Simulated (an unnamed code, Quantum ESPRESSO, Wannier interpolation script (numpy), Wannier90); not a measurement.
# FeNi3: cost and accuracy of the Hall conductivities

Aim: repeat the whole chain for FeNi3 with tighter settings, and see what each step buys.

Method: PBE, plane waves, spinors with spin–orbit coupling; Wannier interpolation on the unnamed code's states.

### 1. The starting structure

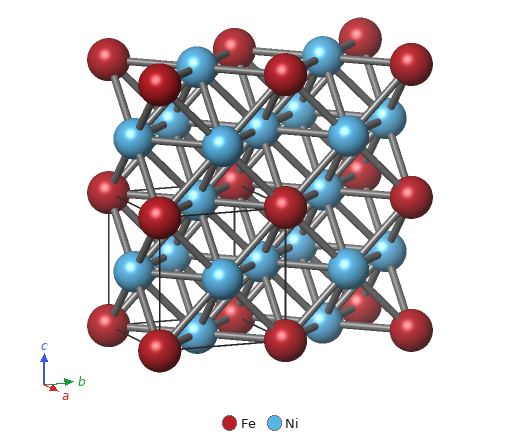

The cell as given, slightly off an axis (iron red, nickel blue). 1×2×2 cells are drawn. Some periodic images of atoms are drawn too.

Coordinates:

```cif
data_structure
_symmetry_space_group_name_H-M 'P 1'
_symmetry_Int_Tables_number 1
_cell_length_a 3.5450
_cell_length_b 3.5450
_cell_length_c 3.5450
_cell_angle_alpha 90.000
_cell_angle_beta 90.000
_cell_angle_gamma 90.000
_cell_volume 44.55
loop_
_atom_site_label
_atom_site_type_symbol
_atom_site_fract_x
_atom_site_fract_y
_atom_site_fract_z
_atom_site_occupancy
Fe1 Fe 0.00000 0.00000 0.00000 1
Ni2 Ni 0.00000 0.50000 0.50000 1
Ni3 Ni 0.50000 0.00000 0.50000 1
Ni4 Ni 0.50000 0.50000 0.00000 1
```

The cell is taken from the Crystallography Open Database. 

### 2. The state with spin–orbit coupling, the unnamed code

Anomalous and spin Hall currents need spin–orbit coupling here, so the states are spinors from the start. The run fixes the density and the energy scale for the windows of the Wannier step. With the coupling on, the direction of the moments lowers the symmetry and decides which components may be finite. A path through the zone is solved too, as a test for the model.

Starting order: parallel moments, majority spin along (0.00, 0.00, 1.00).

input.yaml reads:

```yaml
crystal:
  lattice:
    - [3.545, 0.0, 0.0]
    - [0.0, 3.545, 0.0]
    - [0.0, 0.0, 3.545]
  atoms:
    - { symbol: Fe, position: [0.0, 0.0, 0.0], spin: 2.8, spin_axis: [0.0, 0.0, 1.0] }
    - { symbol: Ni, position: [0.0, 0.5, 0.5], spin: 0.8, spin_axis: [0.0, 0.0, 1.0] }
    - { symbol: Ni, position: [0.5, 0.0, 0.5], spin: 0.8, spin_axis: [0.0, 0.0, 1.0] }
    - { symbol: Ni, position: [0.5, 0.5, 0.0], spin: 0.8, spin_axis: [0.0, 0.0, 1.0] }
kpoints:
  mp_grid: { grid: [5, 5, 5] }
  band_path:
    path:
      - [0.0, 0.0, 0.0]
      - [0.0, 0.5, 0.0]
      - [0.5, 0.5, 0.0]
      - [0.0, 0.0, 0.0]
      - [0.5, 0.5, 0.5]
      - [0.0, 0.5, 0.0]
    npoints: 15
scf:
  occupations: { method: fermi_dirac, width: 0.05 }
  n_extra_bands: 36
  max_iter: 120
  lower_state_search: "off"
hamiltonian:
  xc: pbe
  pseudopotentials: { kind: nc_fr }
magnetization:
  noncollinear: true
  spin_orbit: true
basis:
  ecutwfc: 930.0
output:
  write_bands: true
  eigenvalues: true
checkpoint:
  write: ck
```

On the command line:

```console
> dft run input.yaml --threads 4 --pin off --max-ram 16384MiB --backend cpu --events-out ev --progress --plain --runs-dir out
```

Numbers of over 12 decimals in the logs are rounded to 6 here.

Output:

```text
Warning: basis.ecutwfc = 930 eV is below the records' recommended 1333.357926 eV, and the density's cutoff is lower with it unless basis.ecutrho_ratio is high enough to keep the records' density cutoff: compare with a run at a higher cutoff
scf.n_extra_bands = 36 over 70 filled bands (N_el = 70.0): the run solves 106 bands
Engine: dft, aarch64-unknown-linux-gnu
Pseudopotentials: kind: nc_fr
[...]
k-point 0: bands = [... 66 lower, 18.8573, 18.8823, 18.9126, 19.6788, 19.6816, 19.9067, 19.9282, 19.9465, ... 32 higher]
  k-point 1: bands = [... 66 lower, 18.1129, 18.4510, 18.7727, 18.8365, 18.9131, 19.2486, 19.3173, 19.5566, ... 32 higher]
  k-point 2: bands = [... 66 lower, 17.7820, 17.8893, 17.9119, 18.2365, 18.6385, 18.7094, 18.9011, 19.2942, ... 32 higher]
  k-point 17: bands = [... 66 lower, 17.6528, 17.6805, 17.7636, 18.6930, 19.0324, 19.0646, 19.2141, 19.2144, ... 32 higher]
[key lines of the parts left out:]
SCF converged after 16 iterations
Magnetization: |M| = 4.8610 μB,  M = (-0.0000, -0.0000, +4.8610) μB
Free energy (F): -17102.280414 eV
Fermi energy:    18.622024 eV
```

It took 75 s on 4 threads of Arm Neoverse V1, shared host; peak memory 1.6 GiB.

Read from the output:

```
Fermi energy  : 18.62 eV
magnetization : 4.861 μB
```

The run ends ferromagnetic, in the typed pattern.

The cutoff lies under the one recommended for these potentials, to save time; total energies need not be converged at it.

### 3. The Wannier set

Hall sums need up to millions of k-points, far too many to solve directly. Wannier functions carry the Hamiltonian from a coarse mesh to any point. States in the frozen window are kept exactly on the mesh, and the wide outer window gives the s and p orbitals states to project on.

Trial orbitals: Fe 4s, Fe 4p, Fe 3d, Ni 4s, Ni 4p and Ni 3d (72 spinor functions). The windows are counted from the Fermi energy of the run before: outer to 48.0 eV above it, frozen to 2.0 eV.

input.yaml, the sections that differ from step 2:

```yaml
kpoints:
  mp_grid: { grid: [5, 5, 5] }
checkpoint:
  read: ck
  post_process_only: true
output:
  wannier:
    kmesh: [3, 3, 3]
    projections:
      - { species: Fe, l: s, shell: 4 }
      - { species: Fe, l: p, shell: 4 }
      - { species: Fe, l: d, shell: 3 }
      - { species: Ni, l: s, shell: 4 }
      - { species: Ni, l: p, shell: 4 }
      - { species: Ni, l: d, shell: 3 }
    seedname: w
    disentanglement:
      window: [9.29, 66.62]
      frozen_window: [9.29, 20.62]
      conv_tol: 1.0e-07
      mix: 0.5
    minimise: true
    stability_check: false
    conv_tol: 1.0e-05
    max_iter: 1500
    write_tb: true
    ahc: { kmesh: [15, 15, 15], sigma_tolerance_s_per_cm: 50.0 }
# crystal, scf, hamiltonian, magnetization, basis: as in step 2
```

Output:

```text
[...]
Fe: the file doesn't list 4p, so it is added from the neutral free atom
Ni: the file doesn't list 4p, so it is added from the neutral free atom
[...]
Crystal: 4 atoms, lattice volume = 44.550 Å³
Basis set: ecut = 930 eV, 2897 PW (Γ)
Bands: 106, of which v1, the nominal top of the filled ones, is band 70 counted from 1 (69 counted from 0)
Symmetry: 8 space group operations + 8 with time reversal
[...]
WARN: <dir> 2276 periodic images of 2108 elements of H(R) lie 4.88e-4 to 1.95e-3 Å beyond their element's nearest image, near the 9.77e-4 Å window within which an element is shared among its images; whether they share it moves the interpolated H(k) by 1.4e-1 eV (Frobenius norm, root mean square over the Brillouin zone); at the model's own mesh points H(k) does not change
[key lines of the parts left out:]
Magnetization: |M| = 4.8610 μB,  M = (+0.0000, -0.0000, +4.8610) μB
Free energy (F): -17102.280414 eV
Fermi energy:    18.622024 eV
```

Wall time 3.4 min (4 threads); peak memory 1.2 GiB; 13 min of CPU time.

Numbers from this step:

| Quantity | Value |
| --- | --- |
| gauge-invariant spread | 36.50 Å² |
| total spread | 46.34 Å² |
| line searches of the spread | 796 |
| subspace iterations | 64 |

The run warns that some states missed the solver's threshold; the test on the path below shows whether that reached the model.

### 4. Interpolation on dense meshes

Now the model is summed over the zone. Several meshes show the convergence; the finer ones use the symmetry of the state to skip equivalent points.

A script picks the subspace from the projections, lowers the spread by a short descent, and takes spin and orbital operators from the orthonormalised projections. Pairs of states closer than 0.02 eV are damped in the spin and orbital sums (the key broadening serves the optics alone). Meshes are rounded to multiples of the Wannier mesh, and the results are averaged over the point group, which imposes its zeros and equalities. The tops of the windows are set anew from the energies on the Wannier mesh. Vectors are given as (σ_yz, σ_zx, σ_xy). The axis is that of the majority spin, which the programs print as a positive magnetization (up less down electrons); the magnetic moment of electrons points against their spin, so papers that count along it give the other sign.

berry.in reads:

```
seed = w
model = projections
fermi_energy = 18.62202
temperature = 300
threads = 4
electrons = 38
moments = 0.000 -0.000 2.835  -0.000 0.000 0.683  0.000 -0.000 0.683  -0.000 0.000 0.683
meshes = 18 18 18  39 39 39  60 60 60
reduce_mesh = true
outer_window = 9.29 66.42
frozen_window = 9.29 20.62
subspace_iterations = 15
spread_steps = 150
start = atomic
broadening = 0.1
plane = -0.5 -0.5 -0.0  1 0 0  0 1 0
plane_points = 61
node_window = 0.2
node_mesh = 10
tight_binding_limit = true
bands_file = bands.tsv
path = 0 0 0  0 0.5 0  0.5 0.5 0  0 0 0  0.5 0.5 0.5  0 0.5 0
check_window = 1.5
```

On the command line:

```console
> python berry.py berry.in
```

Output:

```text
Wannier interpolation of Berry-phase quantities

 bands 163, functions 72, k-points 27 (3 3 3), neighbours 6
 states in the outer window: 116 to 130; frozen: 42 to 45
 subspace: Omega_I = 36.5893 A^2 after 15 iterations; least singular value of the projections 8.48e-02; spread descent 40 steps; share on the trial orbitals 0.9873
 total spread 59.3476 A^2
   n      centre (A)                     spread (A^2)
   1    0.0000    0.0000    0.0000     1.2317
   2    0.0000    0.0000    0.0000     1.1855
   3    0.0000    0.0000    0.0000     1.4002
   4    0.0000    0.0000    0.0000     1.4270
   5    0.0000    0.0000    0.0000     1.4003
   6    0.0000    0.0000    0.0000     1.4271
[...]
sums are averaged over 16 operations of the point group (8 with time reversal)
 Fermi level of the model for 38 electrons at 300 K: 18.6072 eV (-15 meV from the typed one)

 bands on the path within 1.5 eV of the Fermi level: miss against the run's own, r.m.s. 33.4 meV, largest 348 meV (2723 levels)
 model ready after 27 s

 anomalous Hall conductivity at the Fermi level (S/cm)
   mesh            T = 0: yz          zx          xy    |  T: yz          zx          xy       seconds   points summed
   18   18   18          0.0         0.0     -1428.7  |         0.0         0.0      -249.3      24.6      5832
   39   39   39          0.0         0.0       149.7  |         0.0         0.0       -95.5      22.3      5292
   60   60   60          0.0         0.0       648.4  |         0.0         0.0       -34.7      81.7     19602
 mesh 18 18 18: spin Hall z:xy x:yz y:zx     208.1    1861.8    1876.8; orbital    1381.7    1469.0    1443.1; Nernst   0.000   0.000  -0.872
 mesh 39 39 39: spin Hall z:xy x:yz y:zx     215.0    1876.6    1829.6; orbital    1288.6    1406.5    1417.6; Nernst   0.000   0.000   1.328
 mesh 60 60 60: spin Hall z:xy x:yz y:zx     212.3    1722.6    1758.7; orbital    1302.4    1407.8    1426.6; Nernst   0.000   0.000  -0.027
 without the off-diagonal position elements, mesh 39 39 39, at T:         0.0         0.0       -91.0
 largest part removed by the averaging on the shifted mesh 18 18 18 (noise of model and mesh): ahc 26, shc 241, ohc 84

 at the Fermi level, T = 300 K: states below 38.000, density of states 3.511 /eV a cell
 anomalous Nernst conductivity yz zx xy (A/(m K)):     0.000     0.000    -0.027
 plasma energies xx yy zz (eV):    5.597    5.597    5.572
 spin moment of the model (muB):    0.000    0.000    4.934
 orbital moment about the atoms (muB):   0.0000   0.0000   0.1962
 spin Hall conductivity ((hbar/e) S/cm); rows current, columns field
   x         0.0        0.0        0.0
             0.0        0.0     1722.6
             0.0    -1758.7        0.0
   y         0.0        0.0    -1722.6
             0.0        0.0        0.0
          1758.7        0.0        0.0
   z         0.0      212.3        0.0
          -212.3        0.0        0.0
             0.0        0.0        0.0
 orbital (atom-centred) Hall conductivity ((hbar/e) S/cm); rows current, columns field
   x         0.0        0.0        0.0
             0.0        0.0     1407.8
             0.0    -1426.6        0.0
   y         0.0        0.0    -1407.8
             0.0        0.0        0.0
          1426.6        0.0        0.0
   z         0.0     1302.4        0.0
         -1302.4        0.0        0.0
             0.0        0.0        0.0
[...]
curvature map on 61 x 61 points: largest |Omega| x y z (A^2)        0.0        0.0       86.9

 touching points of neighbouring bands within 0.2 eV: 40 found (40 s; the search isn't exhaustive)
    k (fractional)              lower band  E-EF (eV)  Chern number
  -0.0787   0.0246   0.0000       35       0.101 line or unresolved
   0.0246  -0.0787   0.0000       35       0.101 line or unresolved
  -0.4456   0.0101   0.0000       39      -0.022 line or unresolved
   0.0101  -0.4457   0.0000       39      -0.022 line or unresolved
   0.0690   0.0268   0.0000       35       0.134 line or unresolved
   0.0268   0.0690   0.0000       35       0.134 line or unresolved
   0.0000   0.0000   0.1189       35      -0.057       -1
   0.2160   0.0218   0.0000       37       0.124 line or unresolved
   0.0218   0.2160   0.0000       37       0.124 line or unresolved
   0.0000   0.0000   0.1112       34      -0.049       +1
   0.5000  -0.0710  -0.0702       39       0.003 line or unresolved
  -0.0710  -0.5000  -0.0702       39       0.003 line or unresolved
  -0.4988   0.4803  -0.5000       37      -0.186 line or unresolved
   0.5000  -0.5000   0.3976       38      -0.007 line or unresolved
  -0.2053  -0.5000  -0.4362       38       0.011 line or unresolved
  -0.5000  -0.2053  -0.4362       38       0.011 line or unresolved
   0.5000   0.5000  -0.3976       38      -0.007 line or unresolved
  -0.5000   0.5000  -0.4889       41       0.111       +1
  -0.4109   0.4993  -0.5000       38      -0.056 line or unresolved
   0.4993  -0.4109  -0.5000       38      -0.056 line or unresolved
  -0.3704  -0.4922  -0.5000       38       0.047 line or unresolved
   0.4993   0.4121  -0.5000       38      -0.061 line or unresolved
   0.4121   0.4993  -0.5000       38      -0.061 line or unresolved
   0.2008  -0.4609  -0.5000       38       0.193 line or unresolved
  -0.4609   0.2008   0.5000       38       0.193 line or unresolved
   0.5000  -0.5000   0.3766       37       0.032       -1
   0.0104  -0.4245   0.0000       39       0.014 line or unresolved
  -0.4245   0.0104   0.0000       39       0.014 line or unresolved
   0.0098  -0.4838   0.0000       39      -0.059 line or unresolved
  -0.4838   0.0098   0.0000       39      -0.059 line or unresolved
  -0.0106  -0.3810   0.0000       39       0.113 line or unresolved
  -0.3810  -0.0106   0.0000       39       0.113 line or unresolved
   0.5000   0.0000   0.3978       38      -0.060 line or unresolved
   0.0000  -0.5000   0.3978       38      -0.060 line or unresolved
   0.4449  -0.2489   0.5000       38      -0.006 line or unresolved
  -0.2489   0.4449   0.5000       38      -0.006 line or unresolved
   0.2368   0.4430  -0.5000       38       0.004 line or unresolved
   0.4430   0.2368  -0.5000       38       0.004 line or unresolved
   0.2053  -0.5000   0.4362       38       0.011 line or unresolved
  -0.5000   0.2053   0.4362       38       0.011 line or unresolved

 done after 234 s
```

Wall time 3.9 min (4 threads); peak memory 0.76 GiB; 12 min of CPU time.

The model follows the run's bands within 1.5 eV of the Fermi energy to 33 meV r.m.s. and 348 meV at worst, inside the 50 and 400 meV that were set as limits.

On the meshes from coarse to fine the Hall conductivity along the spin axis at 300 K reads -249, -96 and -35 S/cm. The last step changes it by about 175 %, so the sum is not converged.

On the meshes from coarse to fine the spin Hall component z:xy at 300 K reads 208, 215 and 212 (hbar/e) S/cm. The last step changes it by about 1 %, so at the Fermi energy the sum has settled for this model.

T = 300 K, mesh [60, 60, 60]. Table of anomalous Hall conductivity, xy by shift of the Fermi energy, zero at the neutral filling:

```
shift of the Fermi energy (eV)  anomalous Hall conductivity, xy (S/cm)
                          -1.4                                   -1044
                          -1.2                                    -278
                          -1.0                                   -3110
                          -0.8                                    -607
                          -0.6                                    -706
                          -0.4                                    -180
                          -0.2                                    -169
                           0.0                                   -34.7
                           0.2                                   -44.2
                           0.4                                    -594
                           0.6                                     514
                           0.8                                    -240
                           1.0                                    -168
                           1.2                                   10104
                           1.4                                    3649
```

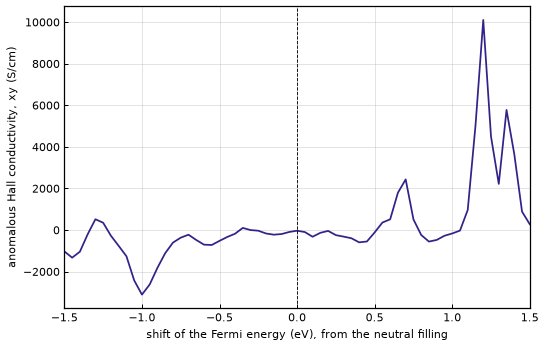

Anomalous Hall conductivity, xy, plotted against shift of the Fermi energy.

T = 300 K, mesh [60, 60, 60]. The spin Hall conductivity, z:xy by shift of the Fermi energy, zero at the neutral filling:

| shift of the Fermi energy (eV) | spin Hall conductivity, z:xy ((hbar/e) S/cm) |
| --- | --- |
| -1.50 | -587 |
| -1.25 | 373 |
| -1.00 | 1569 |
| -0.75 | 567 |
| -0.50 | 133 |
| -0.25 | 168 |
| 0.00 | 212 |
| 0.25 | 38.5 |
| 0.50 | 102 |
| 0.75 | 224 |
| 1.00 | 98.9 |
| 1.25 | 175 |
| 1.50 | 94.6 |

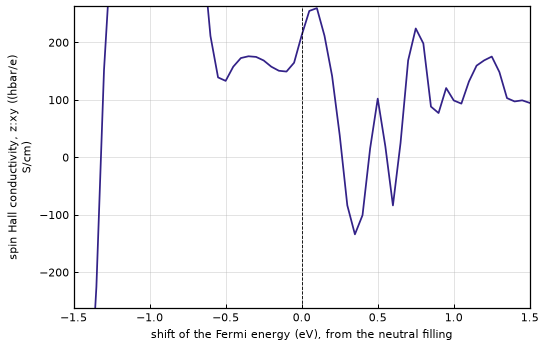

Spin Hall conductivity, z:xy against shift of the Fermi energy.

### 5. The state with spin–orbit coupling, the unnamed code

The chain is run anew with the cutoff, the self-consistent mesh, the Wannier mesh and the top of the frozen window raised together, so their effects aren't told apart.

Starting order: parallel moments, majority spin along (0.00, 0.00, 1.00).

input.yaml, the sections that differ from step 3:

```yaml
kpoints:
  mp_grid: { grid: [6, 6, 6] }
  band_path:
    path:
      - [0.0, 0.0, 0.0]
      - [0.0, 0.5, 0.0]
      - [0.5, 0.5, 0.0]
      - [0.0, 0.0, 0.0]
      - [0.5, 0.5, 0.5]
      - [0.0, 0.5, 0.0]
    npoints: 15
basis:
  ecutwfc: 1070.0
output:
  write_bands: true
  eigenvalues: true
checkpoint:
  write: ck
# crystal, scf, hamiltonian, magnetization: as in step 3
```

On the command line:

```console
> dft run input.yaml --threads 4 --pin off --max-ram 16384MiB --backend cpu --events-out ev --progress --plain --runs-dir out
```

Output:

```text
[...]
Crystal: 4 atoms, lattice volume = 44.550 Å³
Basis set: ecut = 1070 eV, 3575 PW (Γ)
Bands: 106, of which v1, the nominal top of the filled ones, is band 70 counted from 1 (69 counted from 0)
Symmetry: 8 space group operations + 8 with time reversal
[...]
k-points: 40 of 216 (time reversal used)
[...]
k-point 0: bands = [... 66 lower, 18.8888, 18.9137, 18.9442, 19.6914, 19.6941, 19.9322, 19.9534, 19.9720, ... 32 higher]
  k-point 1: bands = [... 66 lower, 18.2642, 18.5029, 18.9124, 19.1525, 19.2142, 19.3690, 19.4258, 19.5910, ... 32 higher]
  k-point 2: bands = [... 66 lower, 17.7872, 17.8945, 18.0265, 18.2294, 18.8281, 18.9019, 18.9169, 19.3986, ... 32 higher]
  k-point 39: bands = [... 66 lower, 17.9998, 18.0015, 18.0131, 18.0134, 18.0134, 18.1506, 18.6789, 18.6993, ... 32 higher]
[key lines of the parts left out:]
SCF converged after 17 iterations
Magnetization: |M| = 4.9353 μB,  M = (-0.0000, +0.0000, +4.9353) μB
Free energy (F): -17105.871969 eV
Fermi energy:    18.602226 eV
```

Elapsed: 2.2 min, on 4 threads; peak memory 1.8 GiB; 8.5 min of CPU time.

Read from the output:

| Property | Result |
| --- | --- |
| Fermi energy | 18.60 eV |
| magnetization | 4.935 μB |

The run ends ferromagnetic, in the typed pattern.

Against the run before, the free energy moves by -898 meV an atom.

(Continued in part 2 of 3.)

[Logs and program files are shortened in this print: banners, set-up blocks, solver, clock and traceback lines can be left out without a mark of their own.]

[Logs are printed without paths, hosts, clocks, repeated set-up lines and the standing remarks that a program may print on its own settings, such as how far it seeks lower states.]

[Hosts, paths, dates, database ids (printed as entryN), source tags and the programs' standing remarks are cut or masked in the printed files.]

[Where a cell is said to come from a database of computed structures, the database is the Materials Project.]

[Lattice constants of own cells that a recipe calls measured were typed without a cited source.]

[This study's Quantum ESPRESSO runs used version 7.5.]
